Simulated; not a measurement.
**HfBe2(100) (P6/mmm bulk, the cell from a database of computed structures, not from a measurement, 12 atomic planes (those closer than 0.6 Å count as one), 12 Å, Be-terminated): images, spectra and barriers**

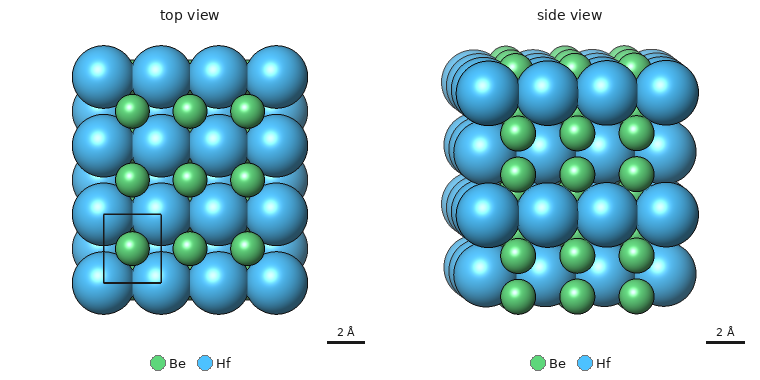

The relaxed structure from above and from the side.

Method: DFT PBE, scalar-relativistic, plane waves, PAW. Cutoff 420 eV, 19 × 16 k-points, Gaussian smearing 0.1 eV, dipole correction. The slab is a cut without reconstruction beyond its cell, at the source's lattice constants, with its lower half held fixed and the rest relaxed. No spin polarisation. Spin–orbit coupling is left out; with Hf it can shift levels and gaps. The run warns that the functional's potential is rough in the thin density of the vacuum, where the tip is; weak contrasts and barriers may feel it.

Model: Tersoff–Hamann, s-wave tip, no tip–sample forces. Bias windows are sharp sums over the levels of the k mesh.

```
CELL_PARAMETERS angstrom
3.16996 0.00000 0.00000
0.00000 3.77950 0.00000
0.00000 0.00000 30.00153
ATOMIC_POSITIONS crystal
Be 0.50000 0.00000 0.29998
Hf 0.00000 0.50000 0.33635
Be 0.50000 0.00000 0.37272
Be 0.50000 0.50000 0.40908
Hf 0.00000 0.00000 0.44545
Be 0.50000 0.50000 0.48182
Be 0.50000 0.00000 0.51770
Hf 0.00000 0.50000 0.55397
Be 0.50000 0.00000 0.59079
Be 0.50000 0.50000 0.62631
Hf 0.00000 0.00000 0.66263
Be 0.50000 0.50000 0.69887
```

The last single point, restarted from the relaxation's density, took 16 min on 1 thread of Arm Neoverse N1, with other jobs on the host, peak memory 1.6 GiB.

### 1. One image

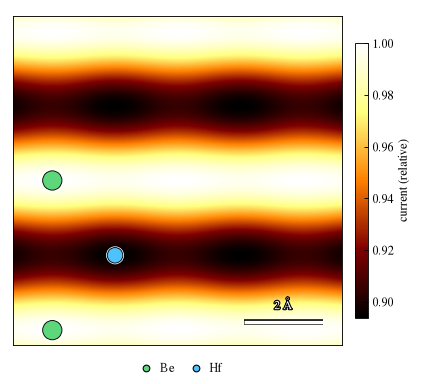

Constant-height image 5.0 Å above the topmost atom of this surface, sample bias +0.25 V. The atoms seen from above are drawn over one corner (deeper ones smaller).

Q: What lies under the maxima and minima of this image?

A: The brightest spots lie over the top Be atoms; the darkest points are over the Hf atoms 1.1 Å below the top plane. The brightest point carries 1.1 times the current of the darkest. So weak a contrast (1.12 times) depends on the k-mesh and on the tip.

### 2. Approach curves

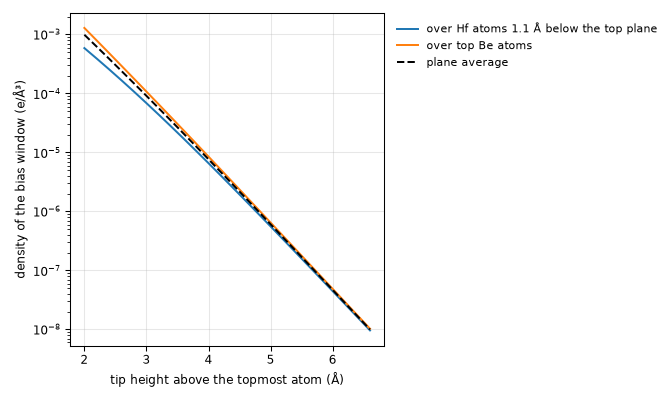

Approach curves over this surface at a sample bias of −0.25 V.

Q: How fast does the current decay, and what apparent barrier height does that imply?

A: Near 4 Å the plane average falls as exp(−2.51 z/Å), a factor of 12 per ångström, which gives an apparent barrier of 6.0 eV (0.952 eV Å² times the slope squared). The vacuum level lies 5.06 eV above zero bias. The apparent barrier is above 5.06 eV. The value exceeds even the 5.31 eV between the vacuum level and the deepest states of the window, so their depth alone doesn't explain it. States away from the zone centre decay faster, since their momentum along the surface adds to the barrier, and that may account for the rest.

### 3. Barrier map

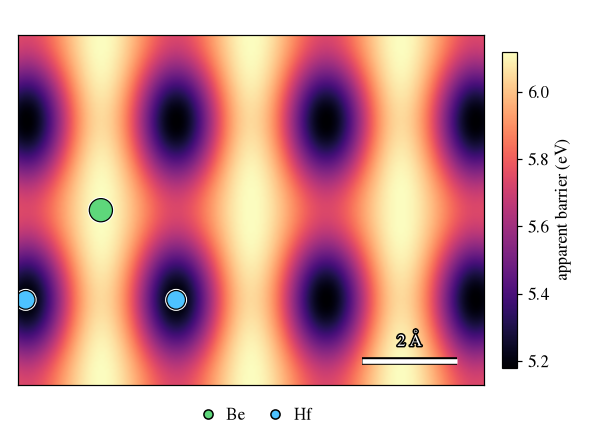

Map of the apparent barrier height, 0.952 eV Å² × (d ln I/dz)², 3.4 Å above this surface at −0.25 V; lighter colours are higher.

Q: Where is the apparent barrier highest and lowest, and over what range?

A: It is highest, 6.1 eV, over the top Be atoms, and lowest, 5.2 eV, over the Hf atoms 1.1 Å below the top plane. The vacuum level lies 5.06 eV above zero bias.

### 4. Bias series

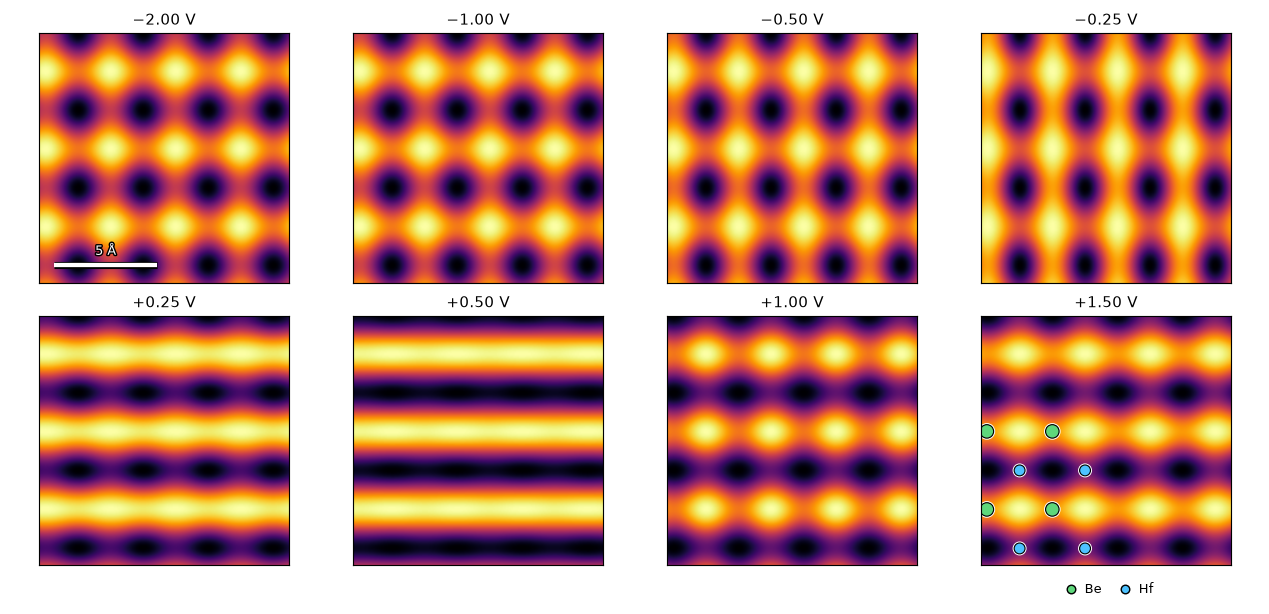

Constant-current images of this surface at 8 sample biases, each on its own colour scale; the last has the atoms seen from above drawn over one corner (deeper ones smaller).

Q: How do the images change with bias?

A:
```tsv
bias	set point (e/Å³)	corrugation	brightest over
−2.00 V	1.2 × 10⁻⁴	11 pm	top Be atoms
−1.00 V	9.9 × 10⁻⁵	10 pm	top Be atoms
−0.50 V	5.6 × 10⁻⁵	12 pm	top Be atoms
−0.25 V	2.7 × 10⁻⁵	14 pm	top Be atoms
+0.25 V	1.6 × 10⁻⁵	11 pm	top Be atoms
+0.50 V	2.6 × 10⁻⁵	12 pm	points 1.6 Å to the side of the top Be atoms and top Be atoms
+1.00 V	4.4 × 10⁻⁵	10 pm	points 1.6 Å to the side of the top Be atoms
+1.50 V	6.5 × 10⁻⁵	11 pm	points 1.6 Å to the side of the top Be atoms
```

The slab has states at the Fermi level, so this model gives a current down to small biases. Its work function (top face) is 5.06 eV.

The weakest contrasts here depend on the k mesh and on the tip.
